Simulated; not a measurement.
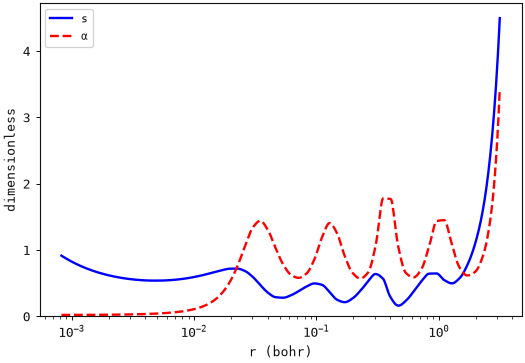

System: the Pm³⁺ ion, configuration [Xe] 4f4 (high spin). The calculation used the in-house radial solver at this level: scalar-relativistic Kohn-Sham, SCAN, spin-polarised, spherical densities, finite nucleus.

The plot shows the reduced density gradient s and the kinetic indicator α = (τ − τW)/τunif, the ingredients of GGAs and meta-GGAs.

> Describe it and give its main numbers.

s starts near 0.92 at the inner end, has maxima between the shells at r = 0.023 bohr (0.72), 0.096 bohr (0.50), 0.30 bohr (0.64) and 0.95 bohr (0.65), and grows in the tail, to 4.5 at 3.2 bohr. α peaks at r = 0.035 bohr (1.4), 0.13 bohr (1.4), 0.35 bohr (1.8) and 1.1 bohr (1.5), where shells overlap, and is small where one s orbital dominates. In the tail α rises again, to 3.4 at the end, as it does where the highest occupied level has l > 0.

The run behind this took 0.38 s of wall time on one thread (processor not recorded).
